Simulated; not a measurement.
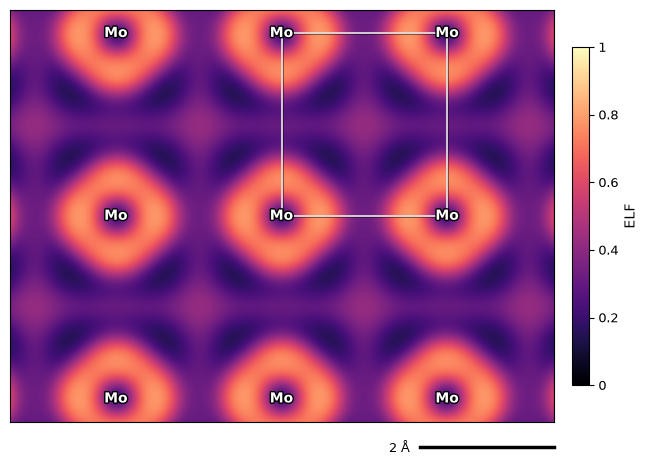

Figure. Mo. ELF on the (11̄0) plane of the conventional cell.

Space group P6/mmm; a structure from a database of computed crystals, not necessarily the ambient phase; changed on purpose from its base cell (strain +0.000 along x and y, -0.030 along z, atoms carried along); computed pressure about 8 GPa in this cell; computed without spin polarisation.

The calculation used DFT r2SCAN, scalar-relativistic, plane waves, PAW.

In a PAW calculation such maps are meaningful between the atoms, not at the nuclei.

### What does the map show?

The plane passes through Mo nuclei.
Mo–Mo (2.48 Å): the ELF is about 0.30 at the midpoint.
Mo–Mo (2.74 Å): the ELF is about 0.30 at the midpoint: no shared electron pair shows on this line.
The features right at Mo lie inside the PAW spheres, where the map follows smoothed inner orbitals and isn't to be read closely.

### Does the calculation give a band gap?

It is gapless in this calculation (a metal or semimetal).

The r2SCAN single point behind this took 17 s of wall time on one thread of AMD EPYC 7R43 (Zen 3), with a peak memory of 0.45 GiB. Launch command: `dft run input.yaml --threads 1 --pin off --max-ram 2560MiB --backend cpu --events-out ev --progress --plain --runs-dir out`. The host was shared with other jobs. The program was a development build.
